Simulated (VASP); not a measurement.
# Lattice of In2Ni3S2 across functionals and dispersion corrections, part 2 of 4

How close do the usual functionals, with and without dispersion, come to the cell of In2Ni3S2? The start is a computed cell from the Materials Project.

VASP 6.6.1, plane waves and PAW; the level of theory is named at each step.

So far: Set-up; Relaxation with LDA.

## Step 2: Relaxation with LDA (continued)

Level of this step: LDA, spin-polarised from a ferromagnetic start; plane waves and PAW (In_d, Ni, S) (VASP).

Relaxation path:

| step | energy less that of the first step (eV) | largest force (eV/Å) | pressure (GPa) | volume (Å³) |
| --- | --- | --- | --- | --- |
| 1 | 0.0000 | 0.2226 | -5.57 | 112.55 |
| 2 | -0.0179 | 1.2644 | 5.47 | 103.69 |
| 3 | -0.0896 | 0.5201 | -0.25 | 107.72 |
| 4 | -0.1077 | 0.2245 | -0.11 | 106.75 |
| 5 | -0.1114 | 0.0048 | 0.06 | 106.03 |
| 6 | -0.1114 | 0.0163 | 0.07 | 106.07 |
| 7 | -0.1114 | 0.0258 | 0.02 | 106.10 |
| 8 | -0.1116 | 0.0112 | 0.04 | 106.15 |
| 9 | -0.1116 | 0.0041 | -0.04 | 106.19 |

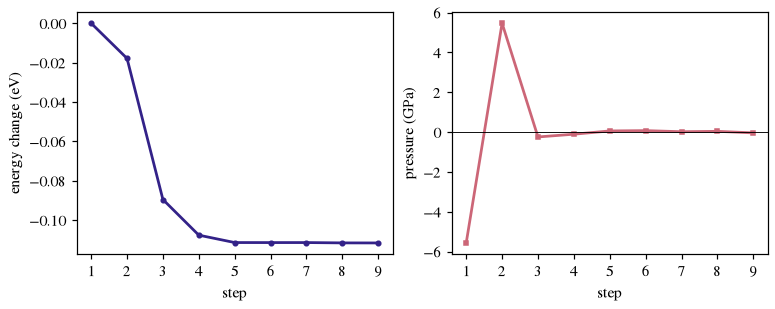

Energy and pressure along the relaxation.

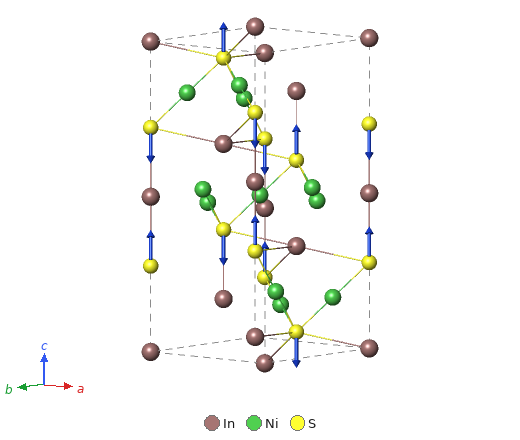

Displacements in the relaxation, exaggerated, measured against the changing cell; the longest in the cell stands for 0.03 Å. Bonds to atoms that aren't drawn are left out. Some periodic images of atoms are drawn too.

| conventional cell, symmetrised | before | after | change |
| --- | --- | --- | --- |
| a (Å) | 5.378 | 5.270 | -2.0 % |
| b (Å) | 5.378 | 5.270 | -2.0 % |
| c (Å) | 13.482 | 13.247 | -1.7 % |
| volume (Å³/atom) | 16.08 | 15.17 | -5.7 % |

The atoms that moved most (Å, as changes of fractional coordinates times the final cell):

| atom | dx | dy | dz | length |
| --- | --- | --- | --- | --- |
| S7 | 0.000 | 0.000 | 0.033 | 0.033 |
| S6 | 0.000 | 0.000 | -0.033 | 0.033 |

Final coordinates:

```cif
data_structure
_symmetry_space_group_name_H-M 'P 1'
_symmetry_Int_Tables_number 1
_cell_length_a 5.3623
_cell_length_b 5.3623
_cell_length_c 5.3623
_cell_angle_alpha 58.861
_cell_angle_beta 58.861
_cell_angle_gamma 58.861
_cell_volume 106.19
loop_
_atom_site_label
_atom_site_type_symbol
_atom_site_fract_x
_atom_site_fract_y
_atom_site_fract_z
_atom_site_occupancy
In1 In 0.50000 0.50000 0.50000 1
In2 In 0.00000 0.00000 0.00000 1
Ni3 Ni 0.50000 0.00000 0.00000 1
Ni4 Ni 0.00000 0.50000 0.00000 1
Ni5 Ni 0.00000 0.00000 0.50000 1
S6 S 0.72060 0.72060 0.72060 1
S7 S 0.27940 0.27940 0.27940 1
```

Numbers from this step:

```yaml
electrons: 68
bands: 47
irreducible_k_points: 32
symmetry_operations: 12
free_energy_toten: -39.22 eV
energy_at_zero_smearing: -39.21 eV
fermi_energy: 8.984 eV
pressure: -0.04160 GPa
metallic: yes
scf_cycles_over_all_ionic_steps: 83
```

The spin moment in the PAW sphere vanishes on all atoms.

It ends with a largest force of 0.004 eV/Å and a pressure of -0.04 GPa. The conventional cell has a = 5.270 and c = 13.247 Å.

## Step 3: Relaxation with PBEsol

This step: PBEsol, spin-polarised from a ferromagnetic start; plane waves and PAW (In_d, Ni, S) (VASP 6.6.1).

PBEsol restores the gradient expansion of exchange and is tuned for the cells of solids.

File INCAR:

```
SYSTEM = In2Ni3S2
PREC = Accurate
ENCUT = 520
EDIFF = 1E-06
NELM = 100
ISMEAR = -1
SIGMA = 0.05
LREAL = .FALSE.
ALGO = Normal
GGA = PS
NBANDS = 47
ISPIN = 2
MAGMOM = 0 0 1 1 1 0 0
LASPH = .TRUE.
LMAXMIX = 4
LORBIT = 11
LWAVE = .FALSE.
LCHARG = .FALSE.
KPAR = 8
IBRION = 2
NSW = 60
ISIF = 3
EDIFFG = -0.01
```

File POSCAR:

```
In2Ni3S2
1.0
    2.6888421947      1.5524037649      4.4940345138
   -2.6888421947      1.5524037649      4.4940345138
    0.0000000000     -3.1048075299      4.4940345138
In Ni S
2 3 2
Direct
    0.5000000000      0.5000000000      0.5000000000
    0.0000000000      0.0000000000      0.0000000000
    0.5000000000      0.0000000000      0.0000000000
    0.0000000000      0.5000000000      0.0000000000
    0.0000000000      0.0000000000      0.5000000000
    0.7230808100      0.7230808100      0.7230808100
    0.2769191900      0.2769191900      0.2769191900
```

File KPOINTS:

```
Automatic mesh
0
Gamma
6 6 6
0 0 0
```

Potentials, in the order of the species: In_d, Ni and S (PBE family, release 64).

On the command line:

```sh
mpirun -np 8 vasp_std
```

What it wrote:

```text
[banner, memory and clock lines left out]
running    8 mpi-ranks, on    1 nodes
 distrk:  each k-point on    1 cores,    8 groups
 distr:  one band on    1 cores,    1 groups

 POSCAR found type information on POSCAR InNiS
 POSCAR found :  3 types and       7 ions
 [... a notice as in an earlier step ...]

 [... a notice as in an earlier step ...]

 LDA part: xc-table for (Slater+PW92), standard interpolation
 POSCAR, INCAR and KPOINTS ok, starting setup
 FFT: planning ... GRIDC
 FFT: planning ... GRID_SOFT
 FFT: planning ... GRID
 WAVECAR not read
 entering main loop
       N       E                     dE             d eps       ncg     rms          rms(c)
DAV:   1     0.647591676816E+03    0.64759E+03   -0.29596E+04  6039   0.191E+03
DAV:   2     0.535866486817E+02   -0.59401E+03   -0.56605E+03  6016   0.461E+02
DAV:   3    -0.341795734093E+02   -0.87766E+02   -0.84154E+02  6550   0.187E+02
DAV:   4    -0.396168740223E+02   -0.54373E+01   -0.53741E+01  7149   0.456E+01
DAV:   5    -0.398461821383E+02   -0.22931E+00   -0.22917E+00  8781   0.927E+00    0.237E+01
DAV:   6    -0.451520492891E+02   -0.53059E+01   -0.47487E+01  7518   0.922E+01    0.290E+01
DAV:   7    -0.364879343188E+02    0.86641E+01   -0.19268E+01  7667   0.717E+01    0.721E+00
DAV:   8    -0.365571879784E+02   -0.69254E-01   -0.30057E+00  8956   0.148E+01    0.396E+00
DAV:   9    -0.364636412541E+02    0.93547E-01   -0.64893E-01  7322   0.855E+00    0.148E+00
DAV:  10    -0.364658321834E+02   -0.21909E-02   -0.41914E-02  7287   0.148E+00    0.137E+00
DAV:  11    -0.364648658804E+02    0.96630E-03   -0.30092E-03  8970   0.350E-01    0.114E+00
DAV:  12    -0.364634047432E+02    0.14611E-02   -0.34546E-03  9712   0.662E-01    0.218E-01
DAV:  13    -0.364635195082E+02   -0.11477E-03   -0.12690E-03  6780   0.198E-01    0.216E-01
DAV:  14    -0.364635239483E+02   -0.44401E-05   -0.54294E-05  8203   0.486E-02    0.151E-01
DAV:  15    -0.364635125191E+02    0.11429E-04   -0.61792E-05  8367   0.592E-02    0.466E-02
DAV:  16    -0.364635130630E+02   -0.54383E-06   -0.22031E-05  8109   0.350E-02    0.364E-02
DAV:  17    -0.364635124327E+02    0.63027E-06   -0.20785E-06  4755   0.120E-02
   1 F= -.36463512E+02 E0= -.36447150E+02  d E =-.364635E+02  mag=     0.0005
 curvature:   0.00 expect dE= 0.000E+00 dE for cont linesearch  0.000E+00
 trial: gam= 0.00000 g(F)=  0.102E-03 g(S)=  0.542E-01 ort = 0.000E+00 (trialstep = 0.100E+01)
 search vector abs. value=  0.543E-01
 bond charge predicted
       N       E                     dE             d eps       ncg     rms          rms(c)
DAV:   1    -0.377014034855E+02   -0.12379E+01   -0.16362E+01  6890   0.488E+01    0.981E+00
DAV:   2    -0.389180350662E+02   -0.12166E+01   -0.13829E+01  6714   0.517E+01    0.128E+01
DAV:   3    -0.364936050916E+02    0.24244E+01   -0.62237E+00  6978   0.395E+01    0.163E+00
DAV:   4    -0.364915870028E+02    0.20181E-02   -0.56047E-01  7770   0.562E+00    0.157E+00
DAV:   5    -0.364764204253E+02    0.15167E-01   -0.75098E-02  7176   0.330E+00    0.633E-01
DAV:   6    -0.364753191055E+02    0.11013E-02   -0.89438E-03  7886   0.627E-01    0.376E-01
DAV:   7    -0.364747913330E+02    0.52777E-03   -0.16253E-03 10776   0.429E-01    0.169E-01
DAV:   8    -0.364748013562E+02   -0.10023E-04   -0.48544E-04  6911   0.202E-01    0.578E-02
DAV:   9    -0.364747791293E+02    0.22227E-04   -0.77987E-05  7198   0.704E-02    0.381E-02
DAV:  10    -0.364747790467E+02    0.82547E-07   -0.15432E-05  9811   0.382E-02    0.151E-02
DAV:  11    -0.364747784200E+02    0.62671E-06   -0.23507E-06  5416   0.132E-02
   2 F= -.36474778E+02 E0= -.36459450E+02  d E =-.112660E-01  mag=     0.0000
[...]
3 F= -.36480926E+02 E0= -.36465182E+02  d E =-.174140E-01  mag=     0.0000
[...]
4 F= -.36487136E+02 E0= -.36471441E+02  d E =-.620994E-02  mag=     0.0000
[...]
5 F= -.36487989E+02 E0= -.36472328E+02  d E =-.706243E-02  mag=     0.0000
[...]
6 F= -.36488005E+02 E0= -.36472349E+02  d E =-.707884E-02  mag=     0.0000
[...]
7 F= -.36488000E+02 E0= -.36472340E+02  d E =-.707393E-02  mag=     0.0000
[...]
8 F= -.36488065E+02 E0= -.36472415E+02  d E =-.641830E-04  mag=    -0.0000
 trial-energy change:   -0.000064  1 .order   -0.000067   -0.000090   -0.000044
 step:   2.0082(harm=  2.0082)  dis= 0.00106  next Energy=   -36.488089 (dE=-0.883E-04)
 bond charge predicted
       N       E                     dE             d eps       ncg     rms          rms(c)
DAV:   1    -0.364882792990E+02   -0.21458E-03   -0.78848E-03  6696   0.493E-01    0.929E-02
DAV:   2    -0.364881572867E+02    0.12201E-03   -0.54930E-04  8275   0.268E-01    0.519E-02
DAV:   3    -0.364881140208E+02    0.43266E-04   -0.13536E-04  8408   0.167E-01    0.467E-02
DAV:   4    -0.364880880242E+02    0.25997E-04   -0.11442E-04  7751   0.135E-01    0.144E-02
DAV:   5    -0.364880859182E+02    0.21061E-05   -0.14382E-05  6904   0.425E-02    0.635E-03
DAV:   6    -0.364880857135E+02    0.20469E-06   -0.12669E-06  4341   0.130E-02
   9 F= -.36488086E+02 E0= -.36472446E+02  d E =-.853858E-04  mag=     0.0000
 curvature:  -0.99 expect dE=-0.253E-04 dE for cont linesearch -0.589E-07
 trial: gam= 0.14780 g(F)=  0.282E-05 g(S)=  0.227E-04 ort = 0.227E-05 (trialstep = 0.122E+01)
 search vector abs. value=  0.280E-04
 reached required accuracy - stopping structural energy minimisation
```

Wall time 3.4 min (8 MPI ranks of AMD EPYC 9R45, shared host); peak memory 3.9 GiB; 26 min of CPU time.

From OUTCAR (step 3):

```text
The static configuration has the point symmetry D_3d.

 Found     32 irreducible k-points:

   NELECT =      68.0000    total number of electrons

 E-fermi :   8.7609

 spin component 1
 k-point     1 :       0.0000    0.0000    0.0000
  band No.  band energies     occupation
    ...
     32       7.4354      1.00000
     33       7.4354      1.00000
     34       8.0590      1.00000
     35       8.4417      0.99831
     36       8.4417      0.99831
     37       9.3141      0.00002
     38       9.3912      0.00000
     39      12.6593      0.00000
     40      12.6593      0.00000
     41      13.7676      0.00000
    ...

 k-point     2 :       0.1667    0.0000    0.0000
  band No.  band energies     occupation
    ...
     32       7.5243      1.00000
     33       7.7213      1.00000
     34       8.2750      0.99994
     35       8.7027      0.76183
     36       8.7314      0.64322
     37       9.6123      0.00000
     38      10.2688      0.00000
     39      12.6312      0.00000
     40      12.8583      0.00000
     41      13.0856      0.00000
    ...

 k-point     3 :       0.3333    0.0000    0.0000
  band No.  band energies     occupation
    ...
     30       7.2053      1.00000
     31       7.4158      1.00000
     32       7.4348      1.00000
     33       8.2582      0.99996
     34       8.4912      0.99548
     35       8.9589      0.01868
     36       9.7108      0.00000
     37      10.0411      0.00000
     38      11.9131      0.00000
     39      12.2993      0.00000
    ...

 k-point     4 :       0.5000    0.0000    0.0000
  band No.  band energies     occupation
    ...
     30       7.2586      1.00000
     31       7.3685      1.00000
     32       7.4856      1.00000
     33       8.5262      0.99093
     34       8.5645      0.98068
     35       9.6134      0.00000
     36       9.7071      0.00000
     37      10.6476      0.00000
     38      11.5903      0.00000
     39      11.8093      0.00000
    ...

  Total       -0.0331063     -0.0331063     -0.0331091      0.0000000      0.0000000      0.0000000
  in kB       -0.4846839     -0.4846839     -0.4847244      0.0000000      0.0000000      0.0000000
  external PRESSURE =      -0.4846974 kB  Pullay stress =       0.0000000 kB

  energy-cutoff  :      520.00
  volume of cell :      109.44
      direct lattice vectors                 reciprocal lattice vectors
     2.660455379  1.536014629  4.463340655     0.187937751  0.108505911  0.074682476
    -2.660455379  1.536014629  4.463340655    -0.187937751  0.108505911  0.074682476
     0.000000000 -3.072029259  4.463340655     0.000000000 -0.217011822  0.074682476

 POSITION                                       TOTAL-FORCE (eV/Angst)
 -----------------------------------------------------------------------------------
      0.00000     -0.00000      6.69501         0.000000     -0.000000     -0.000000
      0.00000      0.00000      0.00000        -0.000000     -0.000000      0.000000
      1.33023      0.76801      2.23167        -0.000000     -0.000000      0.000000
     -1.33023      0.76801      2.23167         0.000000     -0.000000     -0.000000
      0.00000     -1.53601      2.23167        -0.000000     -0.000000     -0.000000
      0.00000     -0.00000      9.65906        -0.000000      0.000000     -0.005402
      0.00000     -0.00000      3.73096         0.000000     -0.000000      0.005402
 -----------------------------------------------------------------------------------
    total drift:                               -0.000000      0.000000     -0.000000

  FREE ENERGIE OF THE ION-ELECTRON SYSTEM (eV)
  ---------------------------------------------------
  free  energy   TOTEN  =       -36.4880857135 eV

  energy  without entropy=      -36.4568072629  energy(sigma->0) =      -36.47244649

 total charge
# of ion       s       p       d       tot
------------------------------------------
    1        0.916   0.623   9.892  11.432
    2        0.889   0.589   9.889  11.368
    3        0.454   0.564   8.482   9.500
    4        0.454   0.564   8.482   9.500
    5        0.454   0.564   8.482   9.500
    6        1.337   2.328   0.000   3.665
    7        1.337   2.328   0.000   3.665
--------------------------------------------------
tot          5.842   7.561  45.226  58.629

 magnetization (x)
# of ion       s       p       d       tot
------------------------------------------
    1        0.000   0.000   0.000   0.000
    2       -0.000  -0.000  -0.000  -0.000
    3        0.000   0.000   0.000   0.000
    4        0.000   0.000   0.000   0.000
    5        0.000   0.000   0.000   0.000
    6        0.000  -0.000   0.000  -0.000
    7        0.000  -0.000   0.000  -0.000
--------------------------------------------------
tot          0.000   0.000   0.000   0.000

[... 8 parts as in an earlier step ...]

[... 5 further parts left out ...]
```

CONTCAR:

```
In2Ni3S2
   1.00000000000000
     2.6604553789931420    1.5360146292103185    4.4633406547133134
    -2.6604553789931420    1.5360146292103185    4.4633406547133134
     0.0000000000000000   -3.0720292585188989    4.4633406547130781
  In              Ni              S
     2     3     2
Direct
     0.5000000000000000    0.5000000000000000    0.5000000000000000
     0.0000000000000000    0.0000000000000000    0.0000000000000000
     0.5000000000000000    0.0000000000000000    0.0000000000000000
     0.0000000000000000    0.5000000000000000    0.0000000000000000
     0.0000000000000000    0.0000000000000000    0.5000000000000000
     0.7213623255506869    0.7213623255506869    0.7213623255506868
     0.2786376744493130    0.2786376744493130    0.2786376744493131
```

The PAW data sets were made with PBE, which is usual practice but a small mismatch for other functionals.

Relaxation path:

| step | energy less that of the first step (eV) | largest force (eV/Å) | pressure (GPa) | volume (Å³) |
| --- | --- | --- | --- | --- |
| 1 | 0.0000 | 0.0326 | -2.30 | 112.55 |
| 2 | -0.0113 | 0.4778 | 1.42 | 108.84 |
| 3 | -0.0174 | 0.3076 | 0.10 | 110.21 |
| 4 | -0.0236 | 0.1145 | 0.05 | 109.68 |
| 5 | -0.0245 | 0.0257 | 0.05 | 109.43 |
| 6 | -0.0245 | 0.0143 | 0.07 | 109.40 |
| 7 | -0.0245 | 0.0193 | 0.00 | 109.41 |
| 8 | -0.0246 | 0.0123 | -0.02 | 109.43 |
| 9 | -0.0246 | 0.0054 | -0.05 | 109.44 |

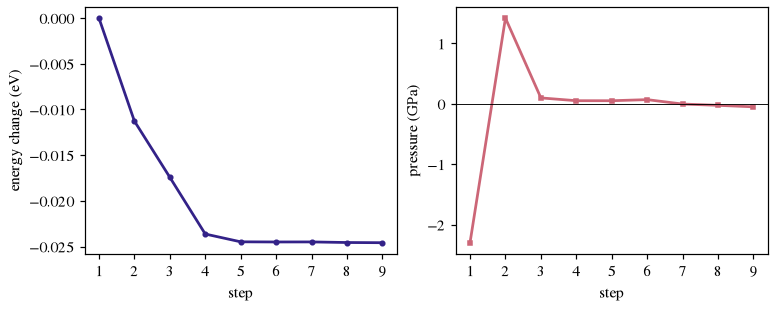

Energy and pressure along the relaxation.

| conventional cell, symmetrised | before | after | change |
| --- | --- | --- | --- |
| a (Å) | 5.378 | 5.321 | -1.1 % |
| b (Å) | 5.378 | 5.321 | -1.1 % |
| c (Å) | 13.482 | 13.390 | -0.7 % |
| volume (Å³/atom) | 16.08 | 15.63 | -2.8 % |

The atoms that moved most (Å, as changes of fractional coordinates times the final cell):

| atom | dx | dy | dz | length |
| --- | --- | --- | --- | --- |
| S7 | 0.000 | 0.000 | 0.023 | 0.023 |
| S6 | 0.000 | 0.000 | -0.023 | 0.023 |

Final coordinates:

```xyz
7
Lattice="2.6605 1.5360 4.4633 -2.6605 1.5360 4.4633 0.0000 -3.0720 4.4633" Properties=species:S:1:pos:R:3 pbc="T T T"
In    0.0000    0.0000    6.6950
In    0.0000    0.0000    0.0000
Ni    1.3302    0.7680    2.2317
Ni   -1.3302    0.7680    2.2317
Ni    0.0000   -1.5360    2.2317
S     0.0000    0.0000    9.6591
S     0.0000    0.0000    3.7310
```

This step gave:

* free energy (TOTEN): -36.49 eV
* energy at zero smearing: -36.47 eV
* Fermi energy: 8.761 eV
* pressure: -0.04847 GPa
* SCF cycles over all ionic steps: 75

It ends at 15.63 Å³/atom, -2.8 % from the start, with -0.05 GPa left. The conventional cell has a = 5.321 and c = 13.390 Å.

## Step 4: Relaxation with r2SCAN

This step: r2SCAN, spin-polarised from a ferromagnetic start; plane waves and PAW (In_d, Ni, S) (VASP 6.6.1).

r2SCAN adds the kinetic-energy density, costs more than a GGA and is run with LASPH.

INCAR, as its differences from that of step 3:

```diff
@@ -9,3 +9,4 @@
 ALGO = Normal
-GGA = PS
+METAGGA = R2SCAN
+LASPH = .TRUE.
 NBANDS = 47
@@ -13,3 +14,2 @@
 MAGMOM = 0 0 1 1 1 0 0
-LASPH = .TRUE.
 LMAXMIX = 4
```

POSCAR is that of step 3.

KPOINTS is that of step 3.

On the command line:

```sh
mpirun -np 8 vasp_std
```

What it wrote:

```text
[banner, memory and clock lines left out]
running    8 mpi-ranks, on    1 nodes
[...]
[... a notice as in an earlier step ...]

 [... a notice as in an earlier step ...]

 LDA part: xc-table for (None), standard interpolation
 POSCAR, INCAR and KPOINTS ok, starting setup
[...]
entering main loop
       N       E                     dE             d eps       ncg     rms          rms(c)
DAV:   1     0.590610369760E+03    0.59061E+03   -0.30458E+04  6032   0.197E+03
DAV:   2    -0.179787539886E+02   -0.60859E+03   -0.58006E+03  6016   0.473E+02
DAV:   3    -0.108985720359E+03   -0.91007E+02   -0.87327E+02  6535   0.193E+02
DAV:   4    -0.114569053555E+03   -0.55833E+01   -0.55205E+01  7132   0.468E+01
[...]
DAV:  30    -0.100469798981E+03   -0.17947E-05   -0.47962E-05  8058   0.685E-02    0.136E-03
DAV:  31    -0.100469800670E+03   -0.16895E-05   -0.74183E-06  5868   0.156E-02    0.416E-03
DAV:  32    -0.100469800230E+03    0.44071E-06   -0.22074E-06  3781   0.157E-02
   1 F= -.10046980E+03 E0= -.10045489E+03  d E =-.100470E+03  mag=     0.0243
[... from here on, the cycles between the ionic steps are left out ...]
   2 F= -.10046982E+03 E0= -.10045485E+03  d E =-.240380E-04  mag=     0.0197
   3 F= -.10046984E+03 E0= -.10045488E+03  d E =-.401486E-04  mag=     0.0174
   4 F= -.10046984E+03 E0= -.10045489E+03  d E =-.381125E-04  mag=     0.0151
[...]
reached required accuracy - stopping structural energy minimisation
```

Elapsed: 7.2 min, on 8 MPI ranks; peak memory 4.2 GiB.

Parts of OUTCAR (step 4):

```text
  Total       -0.0095498     -0.0095498      0.0221928      0.0000000     -0.0000000      0.0000000
  in kB       -0.1358468     -0.1358468      0.3156963      0.0000000     -0.0000000      0.0000000
  external PRESSURE =       0.0146676 kB  Pullay stress =       0.0000000 kB

 POSITION                                       TOTAL-FORCE (eV/Angst)
 -----------------------------------------------------------------------------------
      0.00000     -0.00000      6.74348        -0.000000     -0.000000     -0.000000
      0.00000      0.00000      0.00000         0.000000     -0.000000      0.000000
      1.34464      0.77633      2.24783         0.000000     -0.000000     -0.000000
     -1.34464      0.77633      2.24783         0.000000     -0.000000     -0.000000
     -0.00000     -1.55265      2.24783        -0.000000     -0.000000      0.000000
      0.00000     -0.00000      9.75211         0.000000     -0.000000      0.008939
      0.00000     -0.00000      3.73485         0.000000      0.000000     -0.008939
 -----------------------------------------------------------------------------------
    total drift:                               -0.000000      0.000000     -0.000000

  FREE ENERGIE OF THE ION-ELECTRON SYSTEM (eV)
  ---------------------------------------------------
  free  energy   TOTEN  =      -100.4698383422 eV

  energy  without entropy=     -100.4399440604  energy(sigma->0) =     -100.45489120

 magnetization (x)
# of ion       s       p       d       tot
------------------------------------------
    1        0.001  -0.000  -0.000   0.000
    2        0.000  -0.000  -0.000   0.000
    3        0.000  -0.000   0.004   0.004
    4        0.000  -0.000   0.004   0.004
    5        0.000  -0.000   0.004   0.004
    6        0.000   0.001   0.000   0.001
    7        0.000   0.001   0.000   0.001
--------------------------------------------------
tot          0.001   0.000   0.013   0.015

[... 2 parts as in an earlier step ...]

[... 2 further parts left out ...]
[key lines of the parts left out:]
E-fermi :   8.4850
```

Little changed from the start: no atom moved by 0.005 Å and no cell edge by 0.1 %.

It ends at 16.09 Å³/atom, +0.1 % from the start, with 0.00 GPa left. The conventional cell has a = 5.379 and c = 13.487 Å.

[end of part 2 of 4]

[Lines on the potential files, build, host, timing and source positions are cut from VASP's logs without a mark.]

[Logs are printed without paths, hosts, clocks, repeated set-up lines and the standing remarks that a program may print on its own settings, such as how far it seeks lower states.]

[Hosts, paths, dates, database ids (printed as entryN), source tags and the programs' standing remarks are cut or masked in the printed files.]

[A measured line is paired with the nearest computed mode of its activity, which favours agreement.]

[In band tables of VASP the shares of atoms and orbitals are scaled to a sum of 1 inside the atoms' spheres.]
